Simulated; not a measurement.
# What goes wrong in a band-gap calculation: VBiO4 (Clinobisvanite)

Aim: a reference run on VBiO4 (Clinobisvanite), then inputs with one mistake each.

Method: DFT, LDA, plane waves, PAW.

## Step 1: Starting point

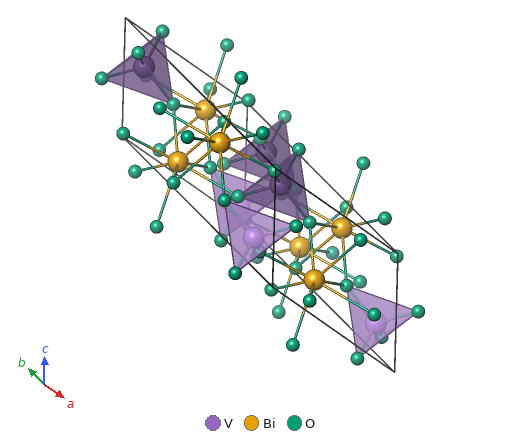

Start, viewed slightly off an axis; vanadium purple, bismuth orange, oxygen teal. This picture shows the conventional cell, with its axes. Some periodic images of atoms are drawn too.

The cell and positions come from the Crystallography Open Database and are kept as given unless a step says otherwise. Spin-orbit coupling is left out unless a step names it. The default PAW set here is soft_2. Its files were made with PBE.

## Step 2: The sound run: LDA bands

Levels along a band path, at the cheap level, show where the edges lie and whether the meshes to come will hold them.

File input.yaml:

```yaml
crystal:
  lattice:
    - [3.6235830947, -5.8486, 0.0]
    - [3.6235830947, 5.8486, 0.0]
    - [-3.5500110127, 0.0, 3.6473943918]
  atoms:
    - { symbol: V, position: [0.87, 0.13, 0.75] }
    - { symbol: V, position: [0.13, 0.87, 0.25] }
    - { symbol: Bi, position: [0.3665, 0.6335, 0.75] }
    - { symbol: Bi, position: [0.6335, 0.3665, 0.25] }
    - { symbol: O, position: [0.9383, 0.3547, 0.6388] }
    - { symbol: O, position: [0.6453, 0.0617, 0.8612] }
    - { symbol: O, position: [0.0617, 0.6453, 0.3612] }
    - { symbol: O, position: [0.3547, 0.9383, 0.1388] }
    - { symbol: O, position: [0.8113, 0.7099, 0.8796] }
    - { symbol: O, position: [0.2901, 0.1887, 0.6204] }
    - { symbol: O, position: [0.1887, 0.2901, 0.1204] }
    - { symbol: O, position: [0.7099, 0.8113, 0.3796] }
kpoints:
  mp_grid: { grid: [6, 6, 6] }
  band_path:
    path:
      - [[0.0, 0.0, 0.0], [0.0, 0.0, 0.5], [-0.25874073, 0.25874073, 0.5]]
      - [[-0.74125927, -0.25874073, 0.5], [-0.5, -0.5, 0.5], [0.0, 0.0, 0.0], [-0.5, 0.5, 0.0]]
      - [[-0.5, 0.0, 0.5], [0.0, 0.0, 0.0], [-0.5, 0.0, 0.0]]
    npoints: 10
hamiltonian:
  xc: lda
scf:
  occupations: { method: fermi_dirac, width: 0.02 }
  n_extra_bands: 8
output:
  eigenvalues: true
  forces: true
  stress: true
  write_density: true
  write_potential: true
  elf: true
  volumetric_format: npy
```

On the command line:

```sh
$ dft run input.yaml --threads 3 --pin off --max-ram 92160MiB --backend cuda --events-out ev --progress --plain --runs-dir out --devices 1 --max-vram 13GiB
```

Numbers of over 12 decimals in the logs are rounded to 6 here.

What it wrote:

```text
scf.n_extra_bands = 8 over 52 filled bands (N_el = 104.0): the run solves 60 bands
GPUs: using 1 of 1 available (devices: 1).
Engine: dft, x86_64-unknown-linux-gnu
Pseudopotentials: kind: paw
Pseudopotential: V, paw, valence charge 13, recommended cutoff 420 eV (normal), V.paw
Pseudopotential: Bi, paw, valence charge 15, recommended cutoff 420 eV (normal), Bi.paw
Pseudopotential: O, paw, valence charge 6, recommended cutoff 420 eV (normal), O.paw
Functional definition: SPW92
  exchange = slater_x
  correlation = pw_c
device memory: the entry about to start is reckoned to put 4.9 GiB on a device that reports 29.4 GiB free (of which the cap on the GPU budget leaves the run 13.0 GiB)
GPU FFT provider: cuFFT
GPU libraries: cuBLAS 13.8.2, cuFFT 12.4.0, cuSOLVER 12.3.4
Crystal: 12 atoms, lattice volume = 154.598 Å³
Basis set: ecut = 420 eV, 3041 PW (Γ)
Bands: 60, of which v1, the nominal top of the filled ones, is band 52 counted from 1 (51 counted from 0)
Symmetry: 4 space group operations
Space group: C2/c (ITA 15), of the structure as read, at distance tolerance 5.4e-5 Å
k-points: 68 of 216
Non-local potential: V, projectors of the file, l = 0: 3, l = 1: 2, l = 2: 3, l = 3: 1
Non-local potential: Bi, projectors of the file, l = 0: 2, l = 1: 2, l = 2: 2, l = 3: 2
Non-local potential: O, projectors of the file, l = 0: 2, l = 1: 2, l = 2: 1
PAW form: soft (Blöchl's): semilocal exchange-correlation on the pseudo side does not see the compensation charge
PAW frozen core: V, regenerated for the run's functional, and the local potential with it (the file was generated under x = pbe(κ = 0.804, μ = 0.219515), c = pbe(β = 0.066725))
PAW frozen core: Bi, regenerated for the run's functional, and the local potential with it (the file was generated under x = pbe(κ = 0.804, μ = 0.219515), c = pbe(β = 0.066725))
PAW frozen core: O, regenerated for the run's functional, and the local potential with it (the file was generated under x = pbe(κ = 0.804, μ = 0.219515), c = pbe(β = 0.066725))
PAW one-centre angular grid: V, 590 points (default); XC on 64 Gauss nodes
PAW one-centre angular grid: Bi, 590 points (default); XC on 64 Gauss nodes
PAW one-centre angular grid: O, 110 points (default); XC on 64 Gauss nodes
Initial density: superposition of atomic densities (neutral atoms: chi_scale 0, normalization atom), corrected by the library's trained network
Initial wavefunctions: pseudopotential atomic-orbital guess
GPU buffer pool allocated for 82944 grid points (all kernels)
GPU transforms: local potential and band sums: pruned to the plane-wave sphere, on 45×45×36
Functional: x = slater, c = lda
[...]
SCF iter   7: F=—  HF=-34338.253018 eV  |F-HF|=—  |Δ(HF+E_count)|=   5.23e-4  Δρ=4.42e-5  dr2=3.00e-6  ethr=4.05e-8  ⟨swp⟩=3.0  Hψ=7890  notcnv=0  defer=213
SCF iter   8: F=—  HF=-34338.253018 eV  |F-HF|=—  |Δ(HF+E_count)|=   2.79e-7  Δρ=1.28e-5  dr2=2.95e-7  ethr=2.88e-9  ⟨swp⟩=2.9  Hψ=7163  notcnv=0  defer=213
SCF iter   9: F=-34338.253018 eV  HF=-34338.253018 eV  |F-HF|=2.07e-8  |Δ(HF+E_count)|=   4.63e-8  Δρ=4.16e-6  dr2=3.49e-8  ethr=9.62e-11  ⟨swp⟩=16.4  Hψ=44454  notcnv=0
SCF 1 converged in 9 iterations: F = -34338.253018 eV  dr2 = 3.49e-8
[...]
device memory: the entry about to start is reckoned to put 3.6 GiB on a device that reports 26.0 GiB free (of which the cap on the GPU budget leaves the run 13.0 GiB)
NSCF: frozen V_eff on 73 k-points
SCF converged after 9 iterations
Free energy (F): -34338.253018 eV
Harris-Foulkes:  -34338.253018 eV  (|F-HF|=2.07e-8)
Internal energy: -34338.253018 eV  (E = F + TS)
E sigma→0 (E₀):  -34338.253018 eV
Fermi energy:    9.234945 eV
--- Per-component energies (eV) ---
  E_band       = -722.641269
  E_kinetic    = 2659.928035
  E_local      = -8102.323928  (includes V_loc(G=0)·N_el)
  E_nonlocal   = 1444.071685
  E_hartree    = 2948.685265
  E_xc         = -1138.525902
  E_vxc        = -1362.901614  (∫ρ·V_xc dr)
  E_paw        = -23997.373292  (= ΣΔE_a)
  E_vpaw       = -1258.813493  (= ΣTr[D̂ρ^β])
  E_aug_tail   = 0.019169  (compensation charges beyond the density's cutoff)
  E_ewald      = -8154.191953
  E_core_change = 1.457902  (= ΣΔE_core)
  E_smearing   = -0.000000  (= −TS)
  E_closure    = -0.000000  (closes the sum)
  Σ components = -34338.253018   (vs F -34338.253018, Δ=0.00e0)
--- Forces (eV/Å), atoms counted from 1 ---
  atom   1  V     -0.00000000     0.04990529    -0.00000000
  atom   2  V      0.00000000    -0.04990529     0.00000000
  atom   3  Bi    -0.00000000    -0.12729295    -0.00000000
  atom   4  Bi     0.00000000     0.12729295     0.00000000
  atom   5  O     -0.26513543    -0.15950452     0.06756492
  atom   6  O      0.26513543    -0.15950452    -0.06756492
  atom   7  O      0.26513543     0.15950452    -0.06756492
  atom   8  O     -0.26513543     0.15950452     0.06756492
  atom   9  O      0.05834679    -0.14945931     0.10107461
  atom  10  O     -0.05834679    -0.14945931    -0.10107461
  atom  11  O     -0.05834679     0.14945931    -0.10107461
  atom  12  O      0.05834679     0.14945931     0.10107461
  max |Σ_I F_I| component: 1.39e-17 eV/Å
--- Stress (GPa, compression-positive) ---
       -6.531444       0.000000       0.041929
        0.000000      -6.358154      -0.000000
        0.041928      -0.000000      -6.546935
  P = ⅓ Tr σ = -6.4788 GPa (-64.788 kbar)
--- Band table (eV; the first three rows and the last of 68) ---
  k-point 0: bands = [... 48 lower, 7.1428, 7.4507, 7.5069, 7.6654, 10.6044, 11.0443, 11.3616, 11.5450, ... 4 higher]
  k-point 1: bands = [... 48 lower, 7.2069, 7.4358, 7.5246, 7.7268, 10.6656, 11.0199, 11.0607, 11.1970, ... 4 higher]
  k-point 2: bands = [... 48 lower, 7.2103, 7.2974, 7.5122, 8.1542, 10.5415, 10.9486, 11.0590, 11.3375, ... 4 higher]
  k-point 67: bands = [... 48 lower, 7.2735, 7.2735, 7.8245, 7.8245, 11.0240, 11.0240, 11.2018, 11.2018, ... 4 higher]
```

Wall time 30 s (1 × NVIDIA H100 80GB HBM3 (shared by 6 runs) with 3 threads of AMD EPYC 7R13 (Zen 3), shared host); peak memory 1.1 GiB; 58 s of CPU time.

Reading the cycles: dr2 is the Hartree energy of the density residual (eV), the measure of convergence; HF is the Harris–Foulkes estimate of the energy, which meets the free energy F at convergence.

This step gave:

```yaml
pressure: -6.479 GPa
filled_bands: 52
gap: 2.176 eV
valence_top_at: k = (0.000, 0.000, 0.333)
conduction_bottom_at: k = (0.167, 0.167, 0.167)
least_direct_gap: 2.252 eV
```

The gap is indirect, with the least direct gap 0.08 eV higher. The pressure of -6 GPa says that this functional would shrink the cell; it is kept.

## Step 3: Faulty input 1

input.yaml, the sections that differ from step 2:

```yaml
kpoints:
  mp_grid: { grid: [6, 6, 6] }
  band_path:
    path:
      - [0.0, 0.0, 0.0]
      - [0.0, 0.0, 0.5]
      - [-0.25874073, 0.25874073, 0.5]
      - [-0.74125927, -0.25874073, 0.5]
      - [-0.5, -0.5, 0.5]
      - [-0.5, 0.5, 0.0]
      - [-0.5, 0.0, 0.5]
      - [-0.5, 0.0, 0.0]
      - [0.0, 0.0, 0.3333333333]
      - [0.1666666667, 0.1666666667, 0.1666666667]
    npoints: 1
scf:
  occupations: { method: fixed }
  n_extra_bands: 8
  max_iter: 2
# crystal, hamiltonian, output: as in step 2
```

What it wrote:

```text
scf.n_extra_bands = 8 over 52 filled bands (N_el = 104.0): the run solves 60 bands
GPUs: using 1 of 1 available (devices: 1).
Engine: dft, x86_64-unknown-linux-gnu
Pseudopotentials: kind: paw
Pseudopotential: V, paw, valence charge 13, recommended cutoff 420 eV (normal), V.paw
Pseudopotential: Bi, paw, valence charge 15, recommended cutoff 420 eV (normal), Bi.paw
Pseudopotential: O, paw, valence charge 6, recommended cutoff 420 eV (normal), O.paw
Functional definition: SPW92
  exchange = slater_x
  correlation = pw_c
device memory: the entry about to start is reckoned to put 4.9 GiB on a device that reports 33.4 GiB free (of which the cap on the GPU budget leaves the run 13.0 GiB)
GPU FFT provider: cuFFT
GPU libraries: cuBLAS 13.8.2, cuFFT 12.4.0, cuSOLVER 12.3.4
Crystal: 12 atoms, lattice volume = 154.598 Å³
Basis set: ecut = 420 eV, 3041 PW (Γ)
Bands: 60, of which v1, the nominal top of the filled ones, is band 52 counted from 1 (51 counted from 0)
Symmetry: 4 space group operations
Space group: C2/c (ITA 15), of the structure as read, at distance tolerance 5.4e-5 Å
k-points: 68 of 216
Non-local potential: V, projectors of the file, l = 0: 3, l = 1: 2, l = 2: 3, l = 3: 1
Non-local potential: Bi, projectors of the file, l = 0: 2, l = 1: 2, l = 2: 2, l = 3: 2
Non-local potential: O, projectors of the file, l = 0: 2, l = 1: 2, l = 2: 1
PAW form: soft (Blöchl's): semilocal exchange-correlation on the pseudo side does not see the compensation charge
PAW frozen core: V, regenerated for the run's functional, and the local potential with it (the file was generated under x = pbe(κ = 0.804, μ = 0.219515), c = pbe(β = 0.066725))
PAW frozen core: Bi, regenerated for the run's functional, and the local potential with it (the file was generated under x = pbe(κ = 0.804, μ = 0.219515), c = pbe(β = 0.066725))
PAW frozen core: O, regenerated for the run's functional, and the local potential with it (the file was generated under x = pbe(κ = 0.804, μ = 0.219515), c = pbe(β = 0.066725))
PAW one-centre angular grid: V, 590 points (default); XC on 64 Gauss nodes
PAW one-centre angular grid: Bi, 590 points (default); XC on 64 Gauss nodes
PAW one-centre angular grid: O, 110 points (default); XC on 64 Gauss nodes
Initial density: superposition of atomic densities (neutral atoms: chi_scale 0, normalization atom), corrected by the library's trained network
Initial wavefunctions: pseudopotential atomic-orbital guess
GPU buffer pool allocated for 82944 grid points (all kernels)
GPU transforms: local potential and band sums: pruned to the plane-wave sphere, on 45×45×36
Functional: x = slater, c = lda
SCF iter   1: F=—  HF=-34338.367683 eV  |F-HF|=—  |Δ(HF+E_count)|=         —  Δρ=1.91e-2  dr2=5.25e-1  ethr=1.77e-3  ⟨swp⟩=8.9  Hψ=38133  notcnv=0
preconditioner: auto → Resta (q_TF=auto, 2.554 Å⁻¹)  ε∞=5.5  [insulator: Δε(μ)=2.031 eV  Ē_g=13.187 eV  n_scr=36 (ndim 8)  ℏωp=28.0 eV  f_vac=0.029  ε∞_Penn≈5.5]
SCF iter   2: F=—  HF=-34338.307032 eV  |F-HF|=—  |Δ(HF+E_count)|=   6.07e-2  Δρ=1.59e-2  dr2=4.14e-1  ethr=5.05e-4  ⟨swp⟩=7.3  Hψ=27270  notcnv=0
Error: did not converge after 2 iterations: dr2 = 4.14e-1 (threshold 1.00e-7), under the density mixer `msr1`, which `scf.mixing.algorithm: auto` chose by the deck's other keys (type `scf.mixing.algorithm: msr1` to keep it); at k-index 21, counted from 0 in this SCF's own list of k-points, the highest band that the last eigensolve's fill by count filled, 8.071258 eV, and the lowest that it left empty, 10.511387 eV, l [...]
```

Run time: 13 s. Hardware: 1 × NVIDIA H100 80GB HBM3 (shared by 6 runs) with 3 threads; peak memory 0.91 GiB.

What is wrong here?

The run stopped without converging, so none of its numbers is a property of the system.

The program's message: “Error: did not converge after 2 iterations: dr2 = 4.14e-1 (threshold 1.00e-7), under the density mixer `msr1`, which `scf.mixing.algorithm: auto` chose by the deck's other keys (type `scf.mixing.algor …”

The fault: too few SCF iterations. The loop ends before the density is self-consistent.

## Step 4: Faulty input 2

File input.yaml:

```yaml
crystal:
  lattice:
    - [6.8475795496, -11.0522520685, 0.0]
    - [6.8475795496, 11.0522520685, 0.0]
    - [-6.708548466, 0.0, 6.8925763792]
  atoms:
    - { symbol: V, position: [0.87, 0.13, 0.75] }
    - { symbol: V, position: [0.13, 0.87, 0.25] }
    - { symbol: Bi, position: [0.3665, 0.6335, 0.75] }
    - { symbol: Bi, position: [0.6335, 0.3665, 0.25] }
    - { symbol: O, position: [0.9383, 0.3547, 0.6388] }
    - { symbol: O, position: [0.6453, 0.0617, 0.8612] }
    - { symbol: O, position: [0.0617, 0.6453, 0.3612] }
    - { symbol: O, position: [0.3547, 0.9383, 0.1388] }
    - { symbol: O, position: [0.8113, 0.7099, 0.8796] }
    - { symbol: O, position: [0.2901, 0.1887, 0.6204] }
    - { symbol: O, position: [0.1887, 0.2901, 0.1204] }
    - { symbol: O, position: [0.7099, 0.8113, 0.3796] }
kpoints:
  mp_grid: { grid: [2, 2, 2] }
hamiltonian:
  xc: lda
scf:
  occupations: { method: fermi_dirac, width: 0.1 }
  n_extra_bands: 8
  max_iter: 50
output:
  eigenvalues: true
  forces: true
  stress: true
```

What it wrote:

```text
scf.n_extra_bands = 8 over 52 filled bands (N_el = 104.0): the run solves 60 bands
GPUs: using 1 of 1 available (devices: 1).
Engine: dft, x86_64-unknown-linux-gnu
Pseudopotentials: kind: paw
Pseudopotential: V, paw, valence charge 13, recommended cutoff 420 eV (normal), V.paw
Pseudopotential: Bi, paw, valence charge 15, recommended cutoff 420 eV (normal), Bi.paw
Pseudopotential: O, paw, valence charge 6, recommended cutoff 420 eV (normal), O.paw
Functional definition: SPW92
  exchange = slater_x
  correlation = pw_c
device memory: the entry about to start is reckoned to put 7.1 GiB on a device that reports 37.9 GiB free (of which the cap on the GPU budget leaves the run 13.0 GiB)
GPU FFT provider: cuFFT
GPU libraries: cuBLAS 13.8.2, cuFFT 12.4.0, cuSOLVER 12.3.4
Crystal: 12 atoms, lattice volume = 1043.277 Å³
Basis set: ecut = 420 eV, 20371 PW (Γ)
Bands: 60, of which v1, the nominal top of the filled ones, is band 52 counted from 1 (51 counted from 0)
Symmetry: 4 space group operations
Space group: C2/c (ITA 15), of the structure as read, at distance tolerance 1.0e-4 Å
k-points: 6 of 8
Non-local potential: V, projectors of the file, l = 0: 3, l = 1: 2, l = 2: 3, l = 3: 1
Non-local potential: Bi, projectors of the file, l = 0: 2, l = 1: 2, l = 2: 2, l = 3: 2
Non-local potential: O, projectors of the file, l = 0: 2, l = 1: 2, l = 2: 1
PAW form: soft (Blöchl's): semilocal exchange-correlation on the pseudo side does not see the compensation charge
PAW frozen core: V, regenerated for the run's functional, and the local potential with it (the file was generated under x = pbe(κ = 0.804, μ = 0.219515), c = pbe(β = 0.066725))
PAW frozen core: Bi, regenerated for the run's functional, and the local potential with it (the file was generated under x = pbe(κ = 0.804, μ = 0.219515), c = pbe(β = 0.066725))
PAW frozen core: O, regenerated for the run's functional, and the local potential with it (the file was generated under x = pbe(κ = 0.804, μ = 0.219515), c = pbe(β = 0.066725))
PAW one-centre angular grid: V, 590 points (default); XC on 64 Gauss nodes
PAW one-centre angular grid: Bi, 590 points (default); XC on 64 Gauss nodes
PAW one-centre angular grid: O, 110 points (default); XC on 64 Gauss nodes
Initial density: superposition of atomic densities (neutral atoms: chi_scale 0, normalization atom), corrected by the library's trained network
Initial wavefunctions: pseudopotential atomic-orbital guess
GPU buffer pool allocated for 583200 grid points (all kernels)
GPU transforms: local potential and band sums: pruned to the plane-wave sphere, on 90×90×72
Functional: x = slater, c = lda
SCF iter   1: F=—  HF=-34281.556865 eV  |F-HF|=—  |Δ(HF+E_count)|=         —  Δρ=1.97e-1  dr2=9.54e2  ethr=1.77e-3  ⟨swp⟩=6.0  Hψ=1181  notcnv=0
preconditioner: auto → LDOS  [metal: Δε(μ)=0.071 eV  Ē_g=1.297 eV  σ=0.100 eV  W_gap=0.17  n_scr=106 (ndim 8)  ℏωp=8.3 eV  f_vac=0.547  D(μ)=40.17/eV (n_scr^D=312)  β→1.0]
SCF iter   2: F=—  HF=-34358.413878 eV  |F-HF|=—  |Δ(HF+E_count)|=    7.69e1  Δρ=1.37e-1  dr2=4.36e2  ethr=1.77e-3  ⟨swp⟩=5.2  Hψ=1373  notcnv=0
SCF iter   3: F=—  HF=-34326.847268 eV  |F-HF|=—  |Δ(HF+E_count)|=    3.16e1  Δρ=1.30e-1  dr2=4.05e2  ethr=1.77e-3  ⟨swp⟩=7.3  Hψ=1018  notcnv=0
SCF iter   4: F=—  HF=-34283.330521 eV  |F-HF|=—  |Δ(HF+E_count)|=    4.35e1  Δρ=1.09e-1  dr2=2.26e2  ethr=1.77e-3  ⟨swp⟩=8.7  Hψ=1264  notcnv=0
SCF iter   5: F=—  HF=-34284.759093 eV  |F-HF|=—  |Δ(HF+E_count)|=    1.43e0  Δρ=1.16e-1  dr2=2.73e2  ethr=1.77e-3  ⟨swp⟩=6.5  Hψ=848  notcnv=0  defer=2
SCF iter   6: F=—  HF=-34282.677269 eV  |F-HF|=—  |Δ(HF+E_count)|=    2.08e0  Δρ=1.13e-1  dr2=2.53e2  ethr=1.77e-3  ⟨swp⟩=6.2  Hψ=584  notcnv=0
SCF iter   7: F=—  HF=-34307.222273 eV  |F-HF|=—  |Δ(HF+E_count)|=    2.45e1  Δρ=1.71e-1  dr2=8.01e2  ethr=1.77e-3  ⟨swp⟩=5.2  Hψ=982  notcnv=1  recentre
SCF iter   8: F=—  HF=-34273.422776 eV  |F-HF|=—  |Δ(HF+E_count)|=    3.38e1  Δρ=9.34e-2  dr2=1.83e2  ethr=1.77e-3  ⟨swp⟩=3.0  Hψ=899  notcnv=0
SCF iter   9: F=—  HF=-34269.134265 eV  |F-HF|=—  |Δ(HF+E_count)|=    4.29e0  Δρ=9.71e-2  dr2=2.73e2  ethr=1.77e-3  ⟨swp⟩=3.0  Hψ=792  notcnv=0
SCF iter  10: F=—  HF=-34292.102934 eV  |F-HF|=—  |Δ(HF+E_count)|=    2.30e1  Δρ=2.27e-1  dr2=1.09e3  ethr=1.77e-3  ⟨swp⟩=3.7  Hψ=1310  notcnv=0  recentre
[...]
SCF iter  41: F=—  HF=-34263.843511 eV  |F-HF|=—  |Δ(HF+E_count)|=   6.83e-6  Δρ=2.82e-4  dr2=7.58e-4  ethr=1.00e-9  ⟨swp⟩=4.5  Hψ=641  notcnv=0
SCF iter  42: F=—  HF=-34263.843507 eV  |F-HF|=—  |Δ(HF+E_count)|=   3.42e-6  Δρ=2.70e-4  dr2=6.93e-4  ethr=1.00e-9  ⟨swp⟩=3.2  Hψ=450  notcnv=0
[...]
SCF iter  46: F=—  HF=-34263.843474 eV  |F-HF|=—  |Δ(HF+E_count)|=   3.14e-7  Δρ=5.69e-5  dr2=2.54e-5  ethr=1.00e-9  ⟨swp⟩=4.5  Hψ=692  notcnv=0
SCF iter  47: F=—  HF=-34263.843473 eV  |F-HF|=—  |Δ(HF+E_count)|=   1.01e-6  Δρ=3.04e-5  dr2=1.23e-5  ethr=1.00e-9  ⟨swp⟩=5.3  Hψ=752  notcnv=0
SCF iter  48: F=—  HF=-34263.843473 eV  |F-HF|=—  |Δ(HF+E_count)|=   2.14e-7  Δρ=1.87e-5  dr2=4.49e-6  ethr=1.00e-9  ⟨swp⟩=1.0  Hψ=999  notcnv=0
SCF iter  49: F=—  HF=-34263.844002 eV  |F-HF|=—  |Δ(HF+E_count)|=   5.29e-4  Δρ=4.23e-4  dr2=3.47e-3  ethr=1.00e-9  ⟨swp⟩=3.8  Hψ=1111  notcnv=0  recentre
SCF iter  50: F=—  HF=-34263.843998 eV  |F-HF|=—  |Δ(HF+E_count)|=   3.54e-6  Δρ=4.15e-4  dr2=3.36e-3  ethr=1.00e-9  ⟨swp⟩=1.2  Hψ=851  notcnv=0
Error: did not converge after 50 iterations: dr2 = 3.36e-3 (threshold 1.00e-7), under the density mixer `msr1`, which `scf.mixing.algorithm: auto` chose by the deck's other keys (type `scf.mixing.algorithm: msr1` to keep it); the highest band holds charge, and too few bands can keep an SCF from converging: raise `scf.n_extra_bands` (try 68 bands in all); raise `scf.max_iter`, which need not help a stalled SCF, or adj [...]
```

The job ended after 18 s (1 × NVIDIA H100 80GB HBM3 (shared by 6 runs) with 3 threads; peak memory 1.1 GiB).

Question: What is wrong here?

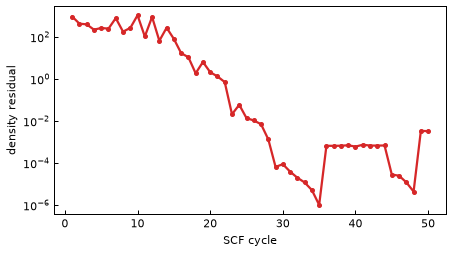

Residual by cycle in this run.

No converged result was reached; the numbers in the log don't describe the system.

After 50 cycles the residual stands at 0.0034, against 0.011 at cycle 26 and a least value of 1.0e-6. The cap of 50 cycles in the input ended the loop.

The program's message: “Error: did not converge after 50 iterations: dr2 = 3.36e-3 (threshold 1.00e-7), under the density mixer `msr1`, which `scf.mixing.algorithm: auto` chose by the deck's other keys (type `scf.mixing.algo …”

The fault: lattice typed in bohr. The numbers were read as ångström, so the cell is 1.89 times too long in every direction and the atoms are nearly free.

(Continued in part 2 of 2.)

[Paths, hosts, dates, memory and timing lines, banners, echoed tables and standing remarks are left out of the program output.]

[Logs are printed without paths, hosts, clocks, repeated set-up lines and the standing remarks that a program may print on its own settings, such as how far it seeks lower states.]

[Runs of the session that timed out or met a known fault of the program may be left out.]

[Cells called generated may have been cut or substituted from an entry of the Crystallography Open Database or the Materials Project.]

[Hosts, paths, dates, database ids (printed as entryN), source tags and the programs' standing remarks are cut or masked in the printed files.]
